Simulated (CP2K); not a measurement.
# NEXAFS of ethyl trifluoroacetate from linear-response TDDFT, part 3 of 3

Aim: the absorption lines of gas-phase ethyl trifluoroacetate (C K edge), atom by atom, and how they depend on functional, basis and the core-level correction. Measured (electron yield versus photon energy, reported in Influence of Selective Carbon 1s Excitation on Auger–Meitner Decay in the ESCA Molecule, pmc:11057383, 2024): COO carbon 1s → π* (here C4 (bonded to C and 2 O)) at 288.3 eV and CF3 carbon 1s → π* (here C6 (bonded to C and 3 F)) at 293.3 eV.

CP2K 2026.2; core excitations of ethyl trifluoroacetate by linear-response TDDFT with core-valence separation.

So far. Step 6 (Full TDDFT, C K edge): Against PBEh(45%) in aug-cc-pVDZ, the leading lines stay where they were. Step 7 (Scalar relativity, C K edge): Against PBEh(45%) in aug-cc-pVDZ, the leading lines move by +0.29 eV (C1, to 285.02), +0.29 eV (C2, to 285.31), +0.30 eV (C4, to 283.79) and +0.30 eV (C6, to 289.19).

## (8) Another input, C K edge

Level of this step: core excitations by linear-response TDDFT with core-valence separation, all-electron GAPW, PBEh(45%) (CP2K).

In this try the input is made faulty on purpose, to show what that does.

Input file run.inp:

```
&GLOBAL
  PROJECT mol
  RUN_TYPE ENERGY
  PRINT_LEVEL LOW
  PREFERRED_DIAG_LIBRARY SCALAPACK
&END GLOBAL
&FORCE_EVAL
  &DFT
    BASIS_SET_FILE_NAME EMSL_BASIS_SETS
    POTENTIAL_FILE_NAME POTENTIAL
    AUTO_BASIS RI_XAS MEDIUM
    CHARGE 0
    &MGRID
      CUTOFF 300
      REL_CUTOFF 50
      NGRIDS 5
    &END MGRID
    &QS
      METHOD GAPW
    &END QS
    &POISSON
      PERIODIC NONE
      PSOLVER WAVELET
    &END POISSON
    &SCF
      SCF_GUESS RESTART
      EPS_SCF 1.0E-07
      MAX_SCF 60
    &END SCF
    &XC
      &XC_FUNCTIONAL
        &HYB_GGA_XC_PBEH
          _BETA 0.45
        &END HYB_GGA_XC_PBEH
      &END XC_FUNCTIONAL
      &HF
        FRACTION 0.45
        &MEMORY
          MAX_MEMORY 3600
        &END MEMORY
      &END HF
    &END XC
    &XAS_TDP
      &DONOR_STATES
        DEFINE_EXCITED BY_INDEX
        ATOM_LIST 1 2 4 6
        STATE_TYPES 1s 1s 1s 1s
        N_SEARCH 9
        LOCALIZE
      &END DONOR_STATES
      TAMM_DANCOFF T
      N_EXCITED 2
      GRID C 150 200
      &KERNEL
        RI_REGION 3
        &XC_FUNCTIONAL
          &HYB_GGA_XC_PBEH
            _BETA 0.45
          &END HYB_GGA_XC_PBEH
        &END XC_FUNCTIONAL
        &EXACT_EXCHANGE
          FRACTION 0.45
        &END EXACT_EXCHANGE
      &END KERNEL
    &END XAS_TDP
    &LOCALIZE
    &END LOCALIZE
  &END DFT
  &SUBSYS
    &CELL
      ABC 15 15 15
      PERIODIC NONE
    &END CELL
    &TOPOLOGY
      &CENTER_COORDINATES
      &END CENTER_COORDINATES
    &END TOPOLOGY
    &COORD
      C    -2.312911    0.367157    0.183847
      C    -1.151063   -0.475619   -0.289342
      O     0.097144    0.205102    0.104404
      C     1.220944   -0.452847   -0.247551
      O     1.307094   -1.509647   -0.840719
      C     2.457845    0.364123    0.236358
      F     2.448269    1.614050   -0.321869
      F     3.617401   -0.242073   -0.101509
      F     2.446165    0.485291    1.596196
      H    -3.251194   -0.124707   -0.108225
      H    -2.310174    0.476485    1.275461
      H    -2.294821    1.365347   -0.271045
      H    -1.133221   -0.597289   -1.380368
      H    -1.141478   -1.475374    0.164362
    &END COORD
    &KIND C
      BASIS_SET aug-cc-pVDZ
      POTENTIAL ALL
    &END KIND
    &KIND O
      BASIS_SET aug-cc-pVDZ
      POTENTIAL ALL
    &END KIND
    &KIND F
      BASIS_SET aug-cc-pVDZ
      POTENTIAL ALL
    &END KIND
    &KIND H
      BASIS_SET aug-cc-pVDZ
      POTENTIAL ALL
    &END KIND
  &END SUBSYS
&END FORCE_EVAL
```

On the command line:

```sh
$ OMP_NUM_THREADS=2 cp2k.psmp -i run.inp -o run.out
```

Numbers of over 12 decimals in the logs are rounded to 6 here.

The program printed:

```text
 [... SCF ...]
 Total energy:                                              -604.895175
 [...]
  # Start of calculations for donor state of type 1s for atom   2 of kind C
    The following localized MO(s) have been associated with the donor state(s)
    based on the overlap with the components of a minimal STO basis:
                                             Spin   MO index     overlap(sum)
                                                1          8          0.99221
[...]
Mulliken population analysis retricted to the associated MO(s) yields:
                                                  Spin  MO index     charge
                                                     1         6      0.998
    Calculations done:
    First singlet XAS excitation energy (eV):                288.890330
  !===========================================================================!
  !     End of TDDFPT driven X-rays absorption spectroscopy calculations      !
  !===========================================================================!
 ENERGY| Total FORCE_EVAL ( QS ) energy [hartree]           -604.895175
```

Run time: 57 s. Hardware: 2 threads of Arm Neoverse V1, shared host; peak memory 3.5 GiB; 1.7 min of CPU time.

The input has a fault: far too few excited states. Against PBEh(45%) in aug-cc-pVDZ, the leading lines stay where they were. For C1 the rule picks another line of the list in the two runs, so no shift is given.

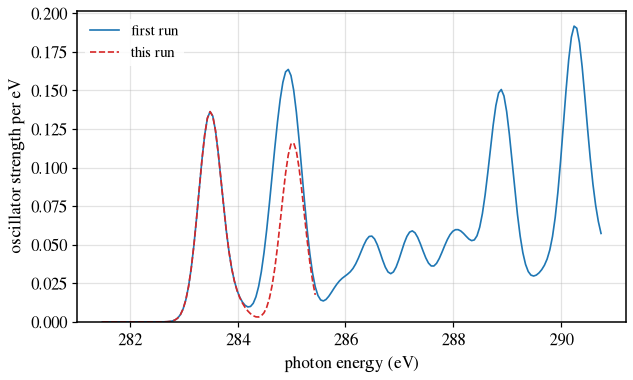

This run beside the first.

## (9) The C K edge level by level

| level | exact exchange (%) | C1 (eV) | C2 (eV) | C4 (eV) | C6 (eV) |
| --- | --- | --- | --- | --- | --- |
| PBEh(45%) | 45 | 284.73* | 285.02 | 283.49 | 288.89 |
| PBEh(45%) + GW2X | 45 | 291.27* | 291.44 | 290.14 | 295.76 |

Leading lines; a star marks one with a weaker line over the strength cut below it.

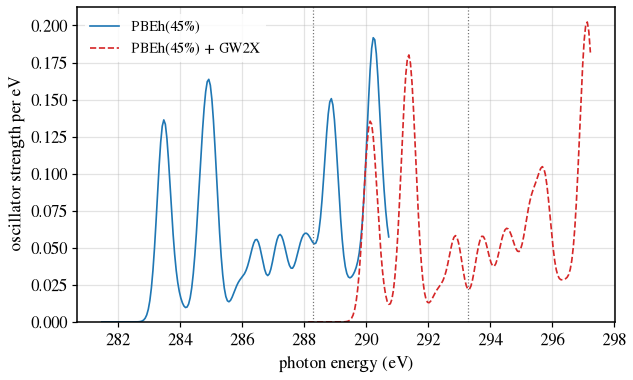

The spectrum at each level; dotted lines mark the measured values.

## (10) Against the measurement, C K edge

Computed minus measured (eV); the lines are matched by atom and order, which is our assignment:

| level | COO carbon 1s → π* (here C4 (bonded to C and 2 O)), 288.3 eV | CF3 carbon 1s → π* (here C6 (bonded to C and 3 F)), 293.3 eV |
| --- | --- | --- |
| PBEh(45%) | -4.81 | -4.41 |
| PBEh(45%) + GW2X | +1.84 | +2.46 |
| PBEh(45%), pc-1 | -5.09 | -4.63 |
| PBEh(45%), full TDDFT | -4.81 | -4.41 |
| PBEh(45%), ZORA | -4.51 | -4.11 |

## (11) Outcome

* C 1s ionisation energy, PBEh(45%) + GW2X: C1 292.86, C2 294.62, C4 297.57 and C6 300.65 eV
* C K edge, leading lines, PBEh(45%) + GW2X: C1 291.27 eV, C2 291.44 eV, C4 290.14 eV and C6 295.76 eV

What this shows: Against the measurement, PBEh(45%) + GW2X comes nearest (2.15 eV off in the mean); the measured separation of 5.00 eV is given as 5.40 and 5.62 eV by the levels in order. One molecule doesn't rank the functionals. ZORA raises the C K line by 0.29 eV in this basis. At PBEh(45%) + GW2X the leading lines run from C4 (bonded to C and 2 O) to C6 (bonded to C and 3 F) over 5.62 eV. Lines are vertical, at one geometry, with no vibrational structure. GW2X ionisation energies and lines can be off by 1 to 2 eV either way, and a good line position may hide errors that cancel. These values hold no scalar relativity, about 0.1 eV for C 1s. Rydberg lines, and the discretised continuum above threshold, depend on the basis and the box.

[Banner, clock and machine lines of the logs are left out without a mark of their own.]

[Logs are printed without paths, hosts, clocks, repeated set-up lines and the standing remarks that a program may print on its own settings, such as how far it seeks lower states.]

[Hosts, paths, dates, database ids (printed as entryN), source tags and the programs' standing remarks are cut or masked in the printed files.]
